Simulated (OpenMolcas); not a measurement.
**Multiconfigurational calculation, with input and output: Ni²⁺**

Ni²⁺, among 4 point charges of −1.5 e at 1.93 Å, tetrahedron (Td), whose field is part of the energies. Computed at this level: state-averaged CASSCF, active space 8 electrons in the shell 3d, basis ANO-RCC-VTZP, DKH2 scalar Hamiltonian, spin-orbit coupling by RASSI with atomic mean-field integrals (OpenMolcas).

### Input
```
&GATEWAY
Coord
1

Ni 0.0 0.0 0.0
Basis=ANO-RCC-VTZP
Group=NoSym
NoMove
AngMom=0.0 0.0 0.0
AMFI
XField
4 Angstrom 0
1.114286 1.114286 1.114286 -1.500000
1.114286 -1.114286 -1.114286 -1.500000
-1.114286 1.114286 -1.114286 -1.500000
-1.114286 -1.114286 1.114286 -1.500000
&SEWARD
&RASSCF
FileOrb=start.orb
Symmetry=1
Spin=3
nActEl=8 0 0
Inactive=9
Ras2=5
CIRoot=10 10 1
SDav=10
CIMx=300
Iter=120 100
PrWF=0.3
OrbListing=Nothing
MaxOrb=0
>>> COPY $Project.JobIph JOB001
&RASSCF
FileOrb=start.orb
Symmetry=1
Spin=1
nActEl=8 0 0
Inactive=9
Ras2=5
CIRoot=15 15 1
SDav=15
CIMx=300
Iter=120 100
PrWF=0.3
OrbListing=Nothing
MaxOrb=0
>>> COPY $Project.JobIph JOB002
&RASSI
NrOfJobIphs=2 10 15
1 2 3 4 5 6 7 8 9 10
1 2 3 4 5 6 7 8 9 10 11 12 13 14 15
IphNames
JOB001
JOB002
EJob
SpinOrbit
DIPRint=1.0
SOCoupling=1000.0
Subsets=2
Property=9
'ANGMOM' 1 'ANGMOM' 2 'ANGMOM' 3 'MLTPL  1' 1 'MLTPL  1' 2 'MLTPL  1' 3
'AMFI' 1 'AMFI' 2 'AMFI' 3
SOProperty=3
'ANGMOM' 1 'ANGMOM' 2 'ANGMOM' 3
```

The file start.orb holds starting orbitals from an earlier step. A driver script formed the levels outside the program, from RASSI's spin-orbit matrix and the active-space energies, averaged over the components of each term or state.

Hardware: 1 thread of Arm Neoverse V1, 24 GiB of memory available, shared host.

Run as:
```bash
OMP_NUM_THREADS=1 MOLCAS_MEM=1689 MOLCAS_PROJECT=a pymolcas a.inp > a.log  # once for each step of the input, in one work folder
```

### The program's output (extracts)
```
--- SEWARD ---
Basis set label: NI.ANO-RCC...6S5P3D2F1G.

      Electronic valence basis set:
      ------------------
      Associated Effective Charge  28.000000 au
      Associated Actual Charge     28.000000 au
      Nuclear Model: Point charge

      Shell  nPrim  nBasis  Cartesian Spherical Contaminant
         s      21       6        X
         p      15       5        X
         d      10       3                 X
         f       6       2                 X
         g       4       1                 X
                  Relativistic Douglas-Kroll-Hess integrals:
                    - DKH order of Hamiltonian: 2
                    - DKH order of Properties : 0
                  Atomic mean-field integrals
--- RASSCF ---
Wave function specifications:
      -----------------------------

      Number of closed shell electrons          18
      Number of electrons in active shells       8
      Max number of holes in RAS1 space          0
      Max nr of electrons in RAS3 space          0
      Number of inactive orbitals                9
      Number of active orbitals                  5
      Number of secondary orbitals              45
      Spin quantum number                      1.0
      State symmetry                             1
Orbital specifications:
      -----------------------

      Symmetry species                           1
                                                 a
      Frozen orbitals                            0
      Inactive orbitals                          9
      Active orbitals                            5
      RAS1 orbitals                              0
      RAS2 orbitals                              5
      RAS3 orbitals                              0
      Secondary orbitals                        45
      Deleted orbitals                           0
      Number of basis functions                 59
      Number of CSFs                            10
      Number of root(s) required                10
      Iter CI   SX   CI       RASSCF       Energy    max ROT     max BLB   max BLB  Level Ln srch  Step   QN
          iter iter root      energy       change     param      element    value   shift minimum  type update
 Nr of preliminary CI iterations:   1
      Total energies have been shifted. Add                -1000.00 au
        1   1   13    0  -521.37194794    0.00E+00  -1.03E-01*  13  30 1  3.12E-01*  0.00   0.00    SX    NO
        2   1   13    0  -521.43193473   -6.00E-02*  5.85E-02    9  23 1  2.71E-01*  0.22   0.00    SX    NO
        3   1   13    0  -521.45162485   -1.97E-02* -5.21E-02    9  23 1 -2.04E-01*  0.00   0.00    SX    NO
        4   1   13    0  -521.45675878   -5.13E-03*  4.62E-02    9  23 1  1.83E-01*  0.18   0.00    SX    NO
        5   1   13    0  -521.46474806   -7.99E-03*  1.91E-02    9  23 1 -1.58E-01*  0.00   0.55    LS   YES
        6   1   12    0  -521.48348228   -1.87E-02*  1.57E-03    7  21 1 -1.61E-02*  0.06   1.10    QN   YES
        7   1   10    0  -521.48365056   -1.68E-04* -5.66E-04   10  20 1  7.87E-04*  0.07   1.04    QN   YES
        8   1    9    0  -521.48365290   -2.34E-06* -2.44E-04   13  19 1  2.65E-04*  0.07   1.43    LS   YES
        9   1    9    0  -521.48365313   -2.34E-07*  3.01E-05    7  21 1  3.47E-04*  0.07   1.00    QN   YES
       10   1    7    0  -521.48365320   -6.97E-08* -5.16E-06    8  22 1  4.22E-05   0.07   1.12    QN   YES
       11   1    4    0  -521.48365321   -1.21E-09   1.54E-06   14  31 1  5.05E-06   0.07   1.07    QN   YES
      Convergence after 11 iterations
       12   1    4    0  -521.48365321   -1.80E-11   1.54E-06   12  29 1  1.20E-06   0.07   1.07    QN   YES
      Natural orbitals and occupation numbers for root  1
      sym 1:   1.833959   1.166041   2.000000   1.166041   1.833959
      Natural orbitals and occupation numbers for root  2
      sym 1:   1.120501   1.120501   1.879499   1.879499   2.000000
      Natural orbitals and occupation numbers for root  3
      sym 1:   1.867009   1.132991   2.000000   1.132991   1.867009
::    RASSCF root number  1 Total energy:  -1521.51380803
::    RASSCF root number  2 Total energy:  -1521.51380803
::    RASSCF root number  3 Total energy:  -1521.51380803
::    RASSCF root number  4 Total energy:  -1521.50957078
::    RASSCF root number  5 Total energy:  -1521.50957078
::    RASSCF root number  6 Total energy:  -1521.50957078
::    RASSCF root number  7 Total energy:  -1521.50436099
::    RASSCF root number  8 Total energy:  -1521.42067821
::    RASSCF root number  9 Total energy:  -1521.42067821
::    RASSCF root number 10 Total energy:  -1521.42067821
--- RASSCF ---
Wave function specifications:
      -----------------------------

      Number of closed shell electrons          18
      Number of electrons in active shells       8
      Max number of holes in RAS1 space          0
      Max nr of electrons in RAS3 space          0
      Number of inactive orbitals                9
      Number of active orbitals                  5
      Number of secondary orbitals              45
      Spin quantum number                      0.0
      State symmetry                             1
Orbital specifications:
      -----------------------

      Symmetry species                           1
                                                 a
      Frozen orbitals                            0
      Inactive orbitals                          9
      Active orbitals                            5
      RAS1 orbitals                              0
      RAS2 orbitals                              5
      RAS3 orbitals                              0
      Secondary orbitals                        45
      Deleted orbitals                           0
      Number of basis functions                 59
      Number of CSFs                            15
      Number of root(s) required                15
      Iter CI   SX   CI       RASSCF       Energy    max ROT     max BLB   max BLB  Level Ln srch  Step   QN
          iter iter root      energy       change     param      element    value   shift minimum  type update
 Nr of preliminary CI iterations:   1
      Total energies have been shifted. Add                -1000.00 au
        1   1   10    0  -521.39697870    0.00E+00   4.04E-03   13  30 1 -1.06E-02*  0.07   0.00    SX    NO
        2   1   12    0  -521.39708310   -1.04E-04*  2.18E-03    7  21 1 -1.05E-02*  0.06   0.00    SX    NO
        3   1   11    0  -521.39709117   -8.07E-06* -2.23E-03    7  21 1  8.24E-03*  0.07   0.00    SX    NO
        4   1   12    0  -521.39709752   -6.35E-06* -2.08E-03    7  21 1 -8.12E-03*  0.06   0.00    SX    NO
        5   1   12    0  -521.39710255   -5.03E-06* -1.01E-03    7  21 1  7.64E-03*  0.07   0.51    LS   YES
        6   1    7    0  -521.39714987   -4.73E-05* -1.59E-05   13  30 1 -4.39E-05   0.06   1.01    QN   YES
        7   1    5    0  -521.39714988   -3.74E-09   6.91E-06    7  21 1 -7.56E-06   0.06   1.22    QN   YES
      Convergence after  7 iterations
        8   1    5    0  -521.39714988   -2.73E-10   6.91E-06   12  29 1  1.85E-06   0.06   1.22    QN   YES
      Natural orbitals and occupation numbers for root  1
      sym 1:   1.396103   1.380084   1.572772   1.996948   1.654094
      Natural orbitals and occupation numbers for root  2
      sym 1:   1.501251   1.991963   1.663863   1.449442   1.393481
      Natural orbitals and occupation numbers for root  3
      sym 1:   1.359168   1.466836   1.810295   1.426805   1.936896
::    RASSCF root number  1 Total energy:  -1521.43754369
::    RASSCF root number  2 Total energy:  -1521.43754369
::    RASSCF root number  3 Total energy:  -1521.43754369
::    RASSCF root number  4 Total energy:  -1521.43530099
::    RASSCF root number  5 Total energy:  -1521.43530099
::    RASSCF root number  6 Total energy:  -1521.39612293
::    RASSCF root number  7 Total energy:  -1521.39612293
::    RASSCF root number  8 Total energy:  -1521.39612293
::    RASSCF root number  9 Total energy:  -1521.39381208
::    RASSCF root number 10 Total energy:  -1521.39381208
::    RASSCF root number 11 Total energy:  -1521.39364280
::    RASSCF root number 12 Total energy:  -1521.39364280
::    RASSCF root number 13 Total energy:  -1521.39364280
::    RASSCF root number 14 Total energy:  -1521.39270641
::    RASSCF root number 15 Total energy:  -1521.22438734
--- RASSI ---
SPIN-FREE ENERGIES:
  (Shifted by EMIN (a.u.) =      -1521.5138080320)

 SF State       Relative EMIN(au)   Rel lowest level(eV)    D:o, cm**(-1)      L_eff

     1             0.0000000000        0.0000000000              0.0000         3.0
     2             0.0000000000        0.0000000000              0.0000         3.0
     3             0.0000000000        0.0000000000              0.0000         3.0
     4             0.0042372549        0.1153015792            929.9700         3.0
     5             0.0042372549        0.1153015792            929.9700         3.0
     6             0.0042372549        0.1153015792            929.9700         3.0
     7             0.0094470447        0.2570671824           2073.3867         3.0
    11             0.0762643375        2.0752583454          16738.0874         2.0
    12             0.0762643375        2.0752583454          16738.0874         2.0
    13             0.0762643375        2.0752583454          16738.0874         2.0
    14             0.0785070439        2.1362854941          17230.3045         2.0
    15             0.0785070439        2.1362854941          17230.3045         2.0
    10             0.0931298191        2.5341914786          20439.6327         1.0
     8             0.0931298191        2.5341914786          20439.6327         1.0
     9             0.0931298191        2.5341914786          20439.6327         1.0
    16             0.1176851009        3.2023747351          25828.8941         4.0
    17             0.1176851009        3.2023747351          25828.8941         4.0
    18             0.1176851009        3.2023747351          25828.8941         4.0
    19             0.1199959475        3.2652560760          26336.0663         4.0
    20             0.1199959475        3.2652560760          26336.0663         4.0
    21             0.1201652324        3.2698625526          26373.2201         4.0
    22             0.1201652324        3.2698625526          26373.2201         4.0
    23             0.1201652324        3.2698625526          26373.2201         4.0
    24             0.1211016173        3.2953428826          26578.7328         4.0
    25             0.2894206942        7.8755382981          63520.5002         0.0
     Dipole printing threshold changed to   1.00000000E+00

++ Dipole transition strengths (spin-free states):
   -----------------------------------------------
     for osc. strength at least  1.00000000E+00

  ( Max oscillator strength is only    5.8065941405249768E-007 )
--
Eigenvalues of complex Hamiltonian:
   -----------------------------------
  (Shifted by EMIN (a.u.) =      -1521.5138080320)

 SO State       Relative EMIN(au)   Rel lowest level(eV)    D:o, cm**(-1)     J-value

     1            -0.0046045790        0.0000000000              0.0000         3.2
     2            -0.0035624099        0.0283588657            228.7297         1.8
     3            -0.0035624099        0.0283588657            228.7297         3.7
     4            -0.0035624099        0.0283588657            228.7297         3.6
     5            -0.0023153676        0.0622926167            502.4238         3.4
     6            -0.0023153676        0.0622926167            502.4238         2.9
     7            -0.0003241202        0.1164772192            939.4521         3.2
     8            -0.0003241202        0.1164772192            939.4521         2.8
     9            -0.0003241202        0.1164772192            939.4521         2.8
    10             0.0045831787        0.2500116249           2016.4797         2.4
    11             0.0045831787        0.2500116249           2016.4797         2.4
    12             0.0045831787        0.2500116249           2016.4797         2.4
    13             0.0047036014        0.2532884918           2042.9095         2.8
    14             0.0047036014        0.2532884918           2042.9095         2.2
    15             0.0047036014        0.2532884918           2042.9095         2.3
    16             0.0057495259        0.2817495474           2272.4634         2.4
    17             0.0076918306        0.3346023514           2698.7500         1.2
    18             0.0076918306        0.3346023514           2698.7500         2.0
    19             0.0120297736        0.4526437944           3650.8184         2.0
    20             0.0120297736        0.4526437944           3650.8184         1.6
    21             0.0120297736        0.4526437944           3650.8184         2.0
    22             0.0754590401        2.1786420641          17571.9333         1.5
    23             0.0754590401        2.1786420641          17571.9333         1.7
    24             0.0754590401        2.1786420641          17571.9333         1.5
    25             0.0774185695        2.2319635760          18002.0003         1.7
    26             0.0774185695        2.2319635760          18002.0003         1.5
    27             0.0927619986        2.6494795502          21369.4937         1.8
    28             0.0927619986        2.6494795502          21369.4937         1.1
    29             0.0927619986        2.6494795502          21369.4937         1.7
    30             0.0929939498        2.6557912649          21420.4011         2.0
    31             0.0929939498        2.6557912649          21420.4011         1.0
    32             0.0946395271        2.7005697043          21781.5636         0.7
    33             0.0946395271        2.7005697043          21781.5636         1.0
    34             0.0946395271        2.7005697043          21781.5636         0.6
    35             0.0958666791        2.7339622107          22050.8923         0.0
    36             0.1177659572        3.3298719253          26857.2283         3.2
    37             0.1177659572        3.3298719253          26857.2283         3.2
    38             0.1177659572        3.3298719253          26857.2283         3.1
    39             0.1200810830        3.3928697082          27365.3397         3.3
    40             0.1200810830        3.3928697082          27365.3397         3.0
    41             0.1202393168        3.3971754696          27400.0680         2.5
Weights of the five most important spin-orbit-free states for each spin-orbit state.

 SO State  Total energy (au)           Spin-free states, spin, and weights
 -------------------------------------------------------------------------------------------------------
    1        -0.004605       2 1.0  0.3331    1 1.0  0.3331    3 1.0  0.3331   24 0.0  0.0006    8 1.0  0.0000
    2        -0.003562       2 1.0  0.4169    3 1.0  0.4061    6 1.0  0.0698    5 1.0  0.0417    4 1.0  0.0397
    3        -0.003562       1 1.0  0.4049    3 1.0  0.3362    2 1.0  0.1071    6 1.0  0.0747    5 1.0  0.0403
    4        -0.003562       1 1.0  0.4181    2 1.0  0.3242    3 1.0  0.1059    4 1.0  0.0753    5 1.0  0.0692
    5        -0.002315       3 1.0  0.3458    5 1.0  0.2061    4 1.0  0.1753    2 1.0  0.1644    6 1.0  0.0547
    6        -0.002315       1 1.0  0.3225    6 1.0  0.2360    2 1.0  0.2110    4 1.0  0.1154    5 1.0  0.0847
    7        -0.000324       2 1.0  0.2637    3 1.0  0.2558    6 1.0  0.1767    5 1.0  0.1321    4 1.0  0.0872
    8        -0.000324       1 1.0  0.2580    3 1.0  0.2575    6 1.0  0.1696    4 1.0  0.1559    7 1.0  0.0789
    9        -0.000324       1 1.0  0.2615    2 1.0  0.2517    5 1.0  0.1933    4 1.0  0.1529    7 1.0  0.0789
   10         0.004583       7 1.0  0.2318    2 1.0  0.1920    3 1.0  0.1809    5 1.0  0.1529    6 1.0  0.1450
   11         0.004583       7 1.0  0.2318    3 1.0  0.2210    1 1.0  0.1764    4 1.0  0.1552    6 1.0  0.1486
   12         0.004583       7 1.0  0.2318    2 1.0  0.2054    1 1.0  0.1965    5 1.0  0.1508    4 1.0  0.1427
```

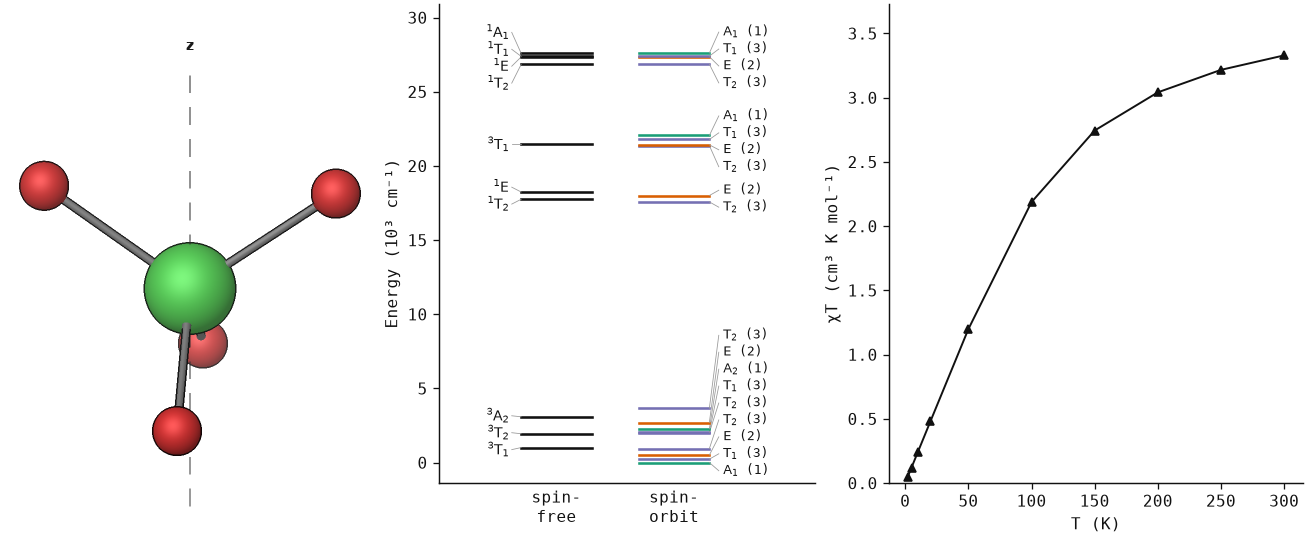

Figure 1. Ni²⁺ (3d⁸) among 4 point charges of −1.5 e at 1.93 Å, arranged as: tetrahedron (Td), with its levels and susceptibility. Labels give the representation in O, Td, D4 or D3 as the site allows (double group for half-integer spin) where it could be assigned and, in brackets, the degeneracy; spin-free states, where drawn, share the zero of the spin-orbit levels. Powder susceptibility by Van Vleck's formula. The ground level is A₁, non-degenerate, 100 % from states of spin multiplicity 3. The next level lies at 229 cm⁻¹ (T₁). The lowest spin-free state is ³T₁, from the free-ion F term; of the same spin there follow at 930 cm⁻¹ (³T₂), 2,070 cm⁻¹ (³A₂) and 20,400 cm⁻¹ (³T₁) above it. A ligand-field fit to the spin-free states gives |10Dq| = 1,110 cm⁻¹, B = 1,310 and C = 4,860 cm⁻¹ (rms misfit 30 cm⁻¹). χT is 0.0481 cm³ K mol⁻¹ at 2 K and 3.33 at 300 K, an effective moment of 5.16 μB.

### Summary

```tsv
quantity	value
outcome	converged
energy of the lowest spin-free term	−1521.51381 hartree
energy of the lowest spin-orbit level	−1521.51841 hartree
largest spread among components of a term	0.0 cm⁻¹
wall time	6.3 s
```

### Remarks

Without dynamic correlation the splittings between terms come out too large, often by 20 to 50 %. Limits: point charges lack covalency, field too small at true ligand charges.
